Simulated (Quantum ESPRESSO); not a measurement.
# PbF2 (Fluorocronite): converging a phonon run, part 2 of 4

Wanted: convergence of the phonon frequencies of PbF2 (Fluorocronite).

Quantum ESPRESSO 7.5; DFT LDA, scalar-relativistic, plane waves, PseudoDojo norm-conserving pseudopotentials.

So far. Step 2 (A probe with smearing): A gap of 4.3 eV opens on this mesh, so the crystal is taken as an insulator; the start stands at -4.5 GPa. Step 4 (Ground state): The cell stands at -0.0060 GPa, close enough for phonons. The relaxed cell has a = 5.811 Å (conventional setting).

The database entry behind the starting cell differs from later determinations by our own check (0.1 to 0.3 % short, probably kX units), so it need not match the best structure at ambient conditions.

**5. Zone-centre response**

At q = 0 one unit cell holds all displacements; symmetry groups them into irreducible representations that are solved one by one. The response to a field gives ε∞ and the Born charges, which polar modes need.

The input, ph.in:

```
phonons
&inputph
   prefix = 'x'
   outdir = './tmp'
   fildyn = 'g.dyn'
   tr2_ph = 1.0d-18
   epsil = .true.
/
0.000000000000 0.000000000000 0.000000000000
```

The run is started by

```console
$ OMP_NUM_THREADS=1 mpirun -n 4 ph.x -nk 4 -in ph.in > ph.out
```

Output:

```text
[banners, grids, parts of the stress and lines that vanish by symmetry left out]
[banner, memory and clock lines left out]
Program PHONON v.7.5

     ./tmp/x.save/

     IMPORTANT: XC functional enforced from input :
     Exchange-correlation= PW
                           (   1   4   0   0   0   0   0)
     Any further DFT definition will be discarded
     Please, verify this is what you really want

     G-vector sticks info

     Reading collected, re-writing distributed wavefunctions in ./tmp/

     Number and degeneracy of irreps per q-point
       N         xq(1)         xq(2)         xq(3)   N irreps
       1   0.000000000   0.000000000   0.000000000       3
        3   3   3

     Calculation of q =    0.0000000   0.0000000   0.0000000

     phonons

     bravais-lattice index     =            2
     lattice parameter (alat)  =      10.9813  a.u.
     unit-cell volume          =     331.0564 (a.u.)^3
     number of atoms/cell      =            3
     number of atomic types    =            2
     kinetic-energy cut-off    =      84.0000  Ry
     charge density cut-off    =     336.0000  Ry
     convergence threshold     =      1.0E-18
     beta                      =       0.7000
     number of iterations used =            4
     Exchange-correlation= PW
                           (   1   4   0   0   0   0   0)

     celldm(1)=   10.98131  celldm(2)=    0.00000  celldm(3)=    0.00000
     celldm(4)=    0.00000  celldm(5)=    0.00000  celldm(6)=    0.00000

     crystal axes: (cart. coord. in units of alat)
               a(1) = ( -0.5000  0.0000  0.5000 )
               a(2) = (  0.0000  0.5000  0.5000 )
               a(3) = ( -0.5000  0.5000  0.0000 )

     reciprocal axes: (cart. coord. in units 2 pi/alat)
               b(1) = ( -1.0000 -1.0000  1.0000 )
               b(2) = (  1.0000  1.0000  1.0000 )
               b(3) = ( -1.0000  1.0000 -1.0000 )

     Atoms inside the unit cell:

     Cartesian axes

     site n.  atom      mass           positions (alat units)
        1  Pb    207.2000   tau(    1) = (    0.00000    0.00000    0.00000  )
        2  F      18.9984   tau(    2) = (   -0.75000    0.75000    0.75000  )
        3  F      18.9984   tau(    3) = (   -0.25000    0.25000    0.25000  )

     Computing dynamical matrix for
                    q = (   0.0000000   0.0000000   0.0000000 )

     49 Sym.Ops. (with q -> -q+G )

     G cutoff = 1026.3313  (  34333 G-vectors)     FFT grid: ( 45, 45, 45)
     number of k points=    29
                       cart. coord. in units 2pi/alat
        k(    1) = (   0.0000000   0.0000000   0.0000000), wk =   0.0039062
        k(    2) = (  -0.1250000   0.1250000  -0.1250000), wk =   0.0312500
        k(    3) = (  -0.2500000   0.2500000  -0.2500000), wk =   0.0312500
        [... further k-points left out ...]

     PseudoPot. # 1 for Pb read from file:
     ./pseudo/Pb.upf
     Pseudo is Norm-conserving + core correction, Zval = 14.0
     Using radial grid of 1638 points,  6 beta functions with:
                l(1) =   0
                l(2) =   0
                l(3) =   1
                l(4) =   1
                l(5) =   2
                l(6) =   2

     PseudoPot. # 2 for F  read from file:
     ./pseudo/F.upf
     Pseudo is Norm-conserving + core correction, Zval =  7.0
     Using radial grid of  824 points,  5 beta functions with:
                l(1) =   0
                l(2) =   0
                l(3) =   1
                l(4) =   1
                l(5) =   2

     Mode symmetry, O_h (m-3m)  point group:

     Electric field:
     Dielectric constant
     Born effective charges as d Force / d E

     Atomic displacements:
     There are    3 irreducible representations

     Representation     1      3 modes -  To be done

     Representation     2      3 modes -  To be done

     Representation     3      3 modes -  To be done

     Alpha used in Ewald sum =   2.8000

     Electric Fields Calculation

      iter #   1   av.it.:   7.4
      thresh= 1.000E-02 alpha_mix =  0.700 |ddv_scf|^2 =  1.289E-07

      iter #   2   av.it.:  13.9
      thresh= 3.590E-05 alpha_mix =  0.700 |ddv_scf|^2 =  7.504E-08

      iter #   3   av.it.:  13.2
      thresh= 2.739E-05 alpha_mix =  0.700 |ddv_scf|^2 =  9.090E-11

      iter #   4   av.it.:  14.0
      thresh= 9.534E-07 alpha_mix =  0.700 |ddv_scf|^2 =  7.299E-13

      iter #   5   av.it.:  13.7
      thresh= 8.544E-08 alpha_mix =  0.700 |ddv_scf|^2 =  3.532E-14

      iter #   6   av.it.:  13.5
      thresh= 1.879E-08 alpha_mix =  0.700 |ddv_scf|^2 =  7.609E-17

      iter #   7   av.it.:  14.0
      thresh= 8.723E-10 alpha_mix =  0.700 |ddv_scf|^2 =  1.868E-18

      iter #   8   av.it.:  14.3
      thresh= 1.367E-10 alpha_mix =  0.700 |ddv_scf|^2 =  1.325E-20

     End of electric fields calculation

          Dielectric constant in cartesian axis

          (       3.444144047       0.000000000       0.000000000 )
          (       0.000000000       3.444144047      -0.000000000 )
          (       0.000000000      -0.000000000       3.444144047 )

          Effective charges (d Force / dE) in cartesian axis without acoustic sum rule applied (asr)

           atom    1  Pb    Mean Z*:        3.22652
      Ex  (        3.22652       -0.00000        0.00000 )
      Ey  (        0.00000        3.22652        0.00000 )
      Ez  (        0.00000       -0.00000        3.22652 )
           atom    2  F     Mean Z*:       -1.61300
      Ex  (       -1.61300       -0.00000       -0.00000 )
      Ey  (       -0.00000       -1.61300        0.00000 )
      Ez  (       -0.00000        0.00000       -1.61300 )
           atom    3  F     Mean Z*:       -1.61300
      Ex  (       -1.61300       -0.00000       -0.00000 )
      Ey  (       -0.00000       -1.61300        0.00000 )
      Ez  (       -0.00000        0.00000       -1.61300 )

          Effective charges Sum: Mean:        0.00051
              0.00051        0.00000       -0.00000
             -0.00000        0.00051        0.00000
             -0.00000        0.00000        0.00051

          Effective charges (d Force / dE) in cartesian axis with asr applied:
           atom    1  Pb    Mean Z*:        3.22635
      E*x (        3.22635        0.00000        0.00000 )
      E*y (        0.00000        3.22635       -0.00000 )
      E*z (        0.00000       -0.00000        3.22635 )
           atom    2  F     Mean Z*:       -1.61317
      E*x (       -1.61317       -0.00000       -0.00000 )
      E*y (       -0.00000       -1.61317        0.00000 )
      E*z (       -0.00000        0.00000       -1.61317 )
           atom    3  F     Mean Z*:       -1.61317
      E*x (       -1.61317        0.00000       -0.00000 )
      E*y (       -0.00000       -1.61317        0.00000 )
      E*z (       -0.00000        0.00000       -1.61317 )

     Representation #   1 modes #   1   2   3

     Self-consistent Calculation

      iter #   1   av.it.:   7.9
      thresh= 1.000E-02 alpha_mix =  0.700 |ddv_scf|^2 =  7.806E-07

      iter #   2   av.it.:  13.8
      thresh= 8.835E-05 alpha_mix =  0.700 |ddv_scf|^2 =  9.700E-09

      iter #   3   av.it.:  13.9
      thresh= 9.849E-06 alpha_mix =  0.700 |ddv_scf|^2 =  3.370E-11

      iter #   4   av.it.:  14.4
      thresh= 5.805E-07 alpha_mix =  0.700 |ddv_scf|^2 =  1.343E-13

      iter #   5   av.it.:  14.2
      thresh= 3.665E-08 alpha_mix =  0.700 |ddv_scf|^2 =  7.170E-16

      iter #   6   av.it.:  14.1
      thresh= 2.678E-09 alpha_mix =  0.700 |ddv_scf|^2 =  1.117E-17

[...]
End of self-consistent calculation

     Convergence has been achieved

     Representation #   2 modes #   4   5   6

     Self-consistent Calculation

[...]
End of self-consistent calculation

     Convergence has been achieved

     Representation #   3 modes #   7   8   9

     Self-consistent Calculation

[...]
iter #   2   av.it.:  14.3
      thresh= 1.413E-04 alpha_mix =  0.700 |ddv_scf|^2 =  1.195E-06

      iter #   3   av.it.:  13.5
      thresh= 1.093E-04 alpha_mix =  0.700 |ddv_scf|^2 =  6.442E-10

      iter #   4   av.it.:  13.7
      thresh= 2.538E-06 alpha_mix =  0.700 |ddv_scf|^2 =  9.510E-12

      iter #   5   av.it.:  13.7
      thresh= 3.084E-07 alpha_mix =  0.700 |ddv_scf|^2 =  6.755E-14

      iter #   6   av.it.:  13.9
      thresh= 2.599E-08 alpha_mix =  0.700 |ddv_scf|^2 =  3.258E-16

      iter #   7   av.it.:  13.6
      thresh= 1.805E-09 alpha_mix =  0.700 |ddv_scf|^2 =  1.065E-18

      iter #   8   av.it.:  14.1
      thresh= 1.032E-10 alpha_mix =  0.700 |ddv_scf|^2 =  6.251E-20

     End of self-consistent calculation

     Convergence has been achieved

     Number of q in the star =    1
     List of q in the star:
          1   0.000000000   0.000000000   0.000000000

          Dielectric constant in cartesian axis

          (       3.444144047       0.000000000       0.000000000 )
          (       0.000000000       3.444144047      -0.000000000 )
          (       0.000000000      -0.000000000       3.444144047 )

          Effective charges (d Force / dE) in cartesian axis without acoustic sum rule applied (asr)

           atom    1  Pb    Mean Z*:        3.22652
      Ex  (        3.22652       -0.00000        0.00000 )
      Ey  (        0.00000        3.22652        0.00000 )
      Ez  (        0.00000       -0.00000        3.22652 )
           atom    2  F     Mean Z*:       -1.61300
      Ex  (       -1.61300       -0.00000       -0.00000 )
      Ey  (       -0.00000       -1.61300        0.00000 )
      Ez  (       -0.00000        0.00000       -1.61300 )
           atom    3  F     Mean Z*:       -1.61300
      Ex  (       -1.61300       -0.00000       -0.00000 )
      Ey  (       -0.00000       -1.61300        0.00000 )
      Ez  (       -0.00000        0.00000       -1.61300 )

          Effective charges Sum: Mean:        0.00051
              0.00051        0.00000       -0.00000
             -0.00000        0.00051        0.00000
             -0.00000        0.00000        0.00051

          Effective charges (d Force / dE) in cartesian axis with asr applied:
           atom    1  Pb    Mean Z*:        3.22635
      E*x (        3.22635        0.00000        0.00000 )
      E*y (        0.00000        3.22635       -0.00000 )
      E*z (        0.00000       -0.00000        3.22635 )
           atom    2  F     Mean Z*:       -1.61317
      E*x (       -1.61317       -0.00000       -0.00000 )
      E*y (       -0.00000       -1.61317        0.00000 )
      E*z (       -0.00000        0.00000       -1.61317 )
           atom    3  F     Mean Z*:       -1.61317
      E*x (       -1.61317        0.00000       -0.00000 )
      E*y (       -0.00000       -1.61317        0.00000 )
      E*z (       -0.00000        0.00000       -1.61317 )

     Diagonalizing the dynamical matrix

     q = (    0.000000000   0.000000000   0.000000000 )

 **************************************************************************
     freq (    1) =      -0.021145 [THz] =      -0.705337 [cm-1]
     freq (    2) =      -0.021145 [THz] =      -0.705337 [cm-1]
     freq (    3) =      -0.021145 [THz] =      -0.705337 [cm-1]
     freq (    4) =       3.935763 [THz] =     131.282936 [cm-1]
     freq (    5) =       3.935763 [THz] =     131.282936 [cm-1]
     freq (    6) =       3.935763 [THz] =     131.282936 [cm-1]
     freq (    7) =       7.848642 [THz] =     261.802512 [cm-1]
     freq (    8) =       7.848642 [THz] =     261.802512 [cm-1]
     freq (    9) =       7.848642 [THz] =     261.802512 [cm-1]
 **************************************************************************

     Mode symmetry, O_h (m-3m)  point group:

     freq (   1-   3) =         -0.7  [cm-1]   --> T_1u G_15  G_4- I
     freq (   4-   6) =        131.3  [cm-1]   --> T_1u G_15  G_4- I
     freq (   7-   9) =        261.8  [cm-1]   --> T_2g G_25' G_5+ R
```

Wall time 6.1 min (4 MPI ranks of Arm Neoverse V1, shared host).

Numbers from this step:

* miss of the charge sum rule: 5.20e-4 e
* largest acoustic frequency at the zone centre before the sum rule: -0.71 cm⁻¹
* highest optical zone-centre mode (no LO-TO term): 261.8 cm⁻¹
* lowest optical zone-centre mode: 131.3 cm⁻¹
* mean high-frequency dielectric constant: 3.444
* largest Born charge in size (third of the trace): 3.227 e

Born charge (rows field, columns displacement), before the sum rule (e), principal values of the symmetric part by kind of site:

```csv
atom,atoms with these values,low,middle,high,mean
Pb1,1,3.23,3.23,3.23,3.23
F2,2,-1.61,-1.61,-1.61,-1.61
```

In full for F2:

```
-1.61  0.00  0.00
 0.00 -1.61  0.00
 0.00  0.00 -1.61
```

High-frequency dielectric tensor:

```
3.44 0.00 0.00
0.00 3.44 0.00
0.00 0.00 3.44
```

The acoustic modes at Γ come out as far as 0.7 cm⁻¹ from zero, where they should vanish, a small numerical error; the Born charges miss their sum rule by 5.2e-4 e, which is good.

**6. Modes with the sum rule**

A rigid shift of the crystal must cost nothing, but grids and finite bases break this; the acoustic sum rule is imposed before the matrix is diagonalised again. With Born charges the intensities follow, and the static dielectric tensor.

The input, dynmat.in:

```
&input
   fildyn = 'g.dyn'
   asr = 'simple'
   fileig = 'dynmat.eig'
   lperm = .true.
/
```

The run is started by

```console
$ dynmat.x -in dynmat.in > dynmat.out
```

Output:

```text
[banner, memory and clock lines left out]
Program DYNMAT v.7.5

     Reading Dynamical Matrix from file g.dyn
     ...Force constants read
     ...epsilon and Z* read
     A direction for q was not specified:TO-LO splitting will be absent

     Polarizability (A^3 units)
     multiply by 0.551051 for Clausius-Mossotti correction
         9.541626    0.000000    0.000000
         0.000000    9.541626   -0.000000
         0.000000   -0.000000    9.541626

     IR activities are in (D/A)^2/amu units

# mode   [cm-1]    [THz]      IR
    1     -0.00   -0.0000    0.0000
    2     -0.00   -0.0000    0.0000
    3      0.00    0.0000    0.0000
    4    131.28    3.9357    7.4794
    5    131.28    3.9357    7.4794
    6    131.28    3.9357    7.4794
    7    261.80    7.8486    0.0000
    8    261.80    7.8486    0.0000
    9    261.80    7.8486    0.0000

Electronic dielectric permittivity tensor (relative, adimensional)
         3.444144    0.000000    0.000000
         0.000000    3.444144   -0.000000
         0.000000   -0.000000    3.444144

 ... with zone-center polar mode contributions
        22.311269    0.000000    0.000000
         0.000000   22.311269    0.000000
        -0.000000    0.000000   22.311269

[end of the log left out, with the tail of the file of modes that dynmat.x writes under the same name]
```

Run time: 0.46 s. Hardware: 1 thread.

Numbers from this step:

| Quantity | Value |
| --- | --- |
| mean static dielectric constant | 22.31 |

Unit eigenvectors of the mass-weighted matrix after the sum rule; no LO-TO term. Modes at Γ, with each element's share of the kinetic energy:

```csv
mode,frequency (cm⁻¹),symmetry,Pb %,F %
1,0.0,acoustic,85,15
2,0.0,acoustic,85,15
3,0.0,acoustic,85,15
4,131.3,T1u,15,85
5,131.3,T1u,15,85
6,131.3,T1u,15,85
7,261.8,T2g,0,100
8,261.8,T2g,0,100
9,261.8,T2g,0,100
```

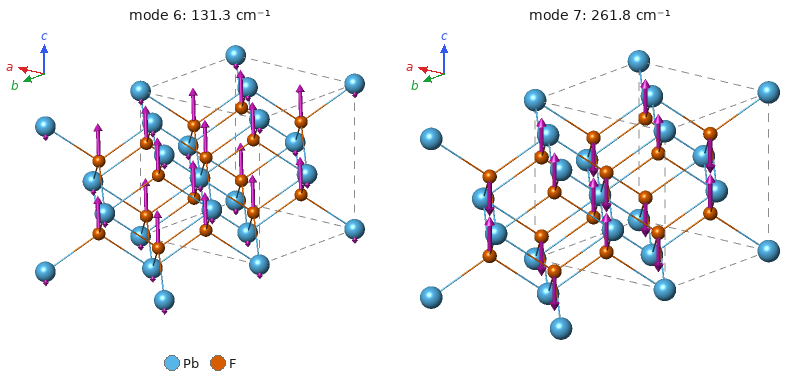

Displacement patterns of modes 6 and 7 at Γ; arrows are exaggerated. 1×2×1 conventional cells are drawn. Some periodic images of atoms are drawn too.

Degenerate modes summed, no LO-TO term. Lines of the infrared spectrum (strongest = 100):

```csv
position (cm⁻¹),lines merged,label,"IR intensity, relative"
131,3,T1u,100
262,3,T2g,0.0
```

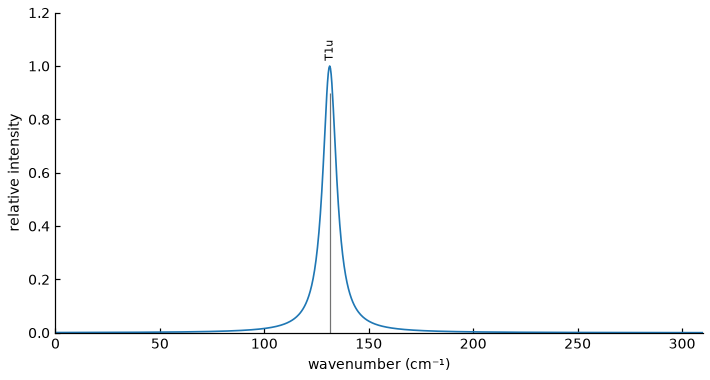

The infrared spectrum, broadened with Lorentzians of width 8 cm⁻¹; bars mark the lines.

Static dielectric tensor (ions relaxed, fixed cell):

```
22.31  0.00  0.00
 0.00 22.31  0.00
 0.00  0.00 22.31
```

The rule moves no optical mode by more than 0.1 cm⁻¹.

**7. The LO-TO splitting (1 0 0)**

A longitudinal polar mode sets up a macroscopic field that stiffens it; the term hangs on the direction from which q goes to zero.

The input, dynmat.in:

```
&input
   fildyn = 'g.dyn'
   asr = 'simple'
   fileig = 'dynmat.eig'
   q(1) = 1.0
   q(2) = 0.0
   q(3) = 0.0
/
```

The run is started by

```console
$ dynmat.x -in dynmat.in > dynmat.out
```

Output:

```text
[banner, memory and clock lines left out]
Program DYNMAT v.7.5

     Reading Dynamical Matrix from file g.dyn
     ...Force constants read
     ...epsilon and Z* read

     Polarizability (A^3 units)
     multiply by 0.551051 for Clausius-Mossotti correction
         9.541626    0.000000    0.000000
         0.000000    9.541626   -0.000000
         0.000000   -0.000000    9.541626

     IR activities are in (D/A)^2/amu units

# mode   [cm-1]    [THz]      IR
    1     -0.00   -0.0000    0.0000
    2     -0.00   -0.0000    0.0000
    3     -0.00   -0.0000    0.0000
    4    131.28    3.9357    7.4794
    5    131.28    3.9357    7.4794
    6    261.80    7.8486    0.0000
    7    261.80    7.8486    0.0000
    8    261.80    7.8486    0.0000
    9    334.14   10.0172    7.4794

[end of the log left out, with the tail of the file of modes that dynmat.x writes under the same name]
```

The job ended after 0.46 s (1 thread).

This step gave:

* highest mode moved by the LO-TO term: 334.1 cm⁻¹

Zone-centre frequencies as printed; negative means imaginary. Modes:

```csv
mode,frequency (cm⁻¹)
1,0
2,0
3,0
4,131.3
5,131.3
6,261.8
7,261.8
8,261.8
9,334.1
```

The field moves one mode, from 131 to 334 cm⁻¹; the others stay.

**8. Ground state, k mesh 2×2×2**

The response is a sum over the zone, so the k mesh is scanned at a fixed cell.

The input, scf.in:

```
&control
   calculation = 'scf'
   prefix = 'x'
   outdir = './tmp'
   pseudo_dir = './pseudo'
   tprnfor = .true.
   tstress = .true.
/
&system
   ibrav = 2
   celldm(1) = 10.98130646
   nat = 3
   ntyp = 2
   ecutwfc = 84.0
   occupations = 'fixed'
   nbnd = 16
/
&electrons
   conv_thr = 1.0d-12
   mixing_beta = 0.7
   electron_maxstep = 100
/
ATOMIC_SPECIES
 Pb    207.2000  Pb.upf
 F      18.9984  F.upf
ATOMIC_POSITIONS crystal
 Pb     0.000000000   0.000000000   0.000000000
 F      0.750000000   0.750000000   0.750000000
 F      0.250000000   0.250000000   0.250000000
K_POINTS automatic
 2 2 2 0 0 0
```

The run is started by

```console
$ OMP_NUM_THREADS=1 mpirun -n 4 pw.x -nk 2 -in scf.in > scf.out
```

Output:

```text
[banners, grids, parts of the stress and lines that vanish by symmetry left out]
[banner, memory and clock lines left out]
Program PWSCF v.7.5

[...]
kinetic-energy cutoff     =      84.0000  Ry
     charge density cutoff     =     336.0000  Ry
     scf convergence threshold =      1.0E-12
[...]
Exchange-correlation= SLA  PW   NOGX NOGC
                           (   1   4   0   0   0   0   0)
[...]
48 Sym. Ops., with inversion, found
[...]
number of k points=     3
[...]
End of self-consistent calculation
[...]
highest occupied, lowest unoccupied level (ev):     5.7243   10.0266
!    total energy              =    -238.99521679 Ry
[...]
convergence has been achieved in  17 iterations
[...]
atom    1 type  1   force =     0.00000000    0.00000000    0.00000000
     atom    2 type  2   force =     0.00000000    0.00000000   -0.00000000
     atom    3 type  2   force =     0.00000000    0.00000000    0.00000000
     Total force =     0.000000     Total SCF correction =     0.000000
[...]
total   stress  (Ry/bohr**3)                   (kbar)     P=        5.05
[...]
XML data file, charge density, pseudopotentials, collected wavefunctions
```

Elapsed: 3.1 s, on 4 MPI ranks.

[end of part 2 of 4]

[Host names and launcher messages were left out of these logs when they were recorded.]

[Logs are printed without paths, hosts, clocks, repeated set-up lines and the standing remarks that a program may print on its own settings, such as how far it seeks lower states.]

[Hosts, paths, dates, database ids (printed as entryN), source tags and the programs' standing remarks are cut or masked in the printed files.]
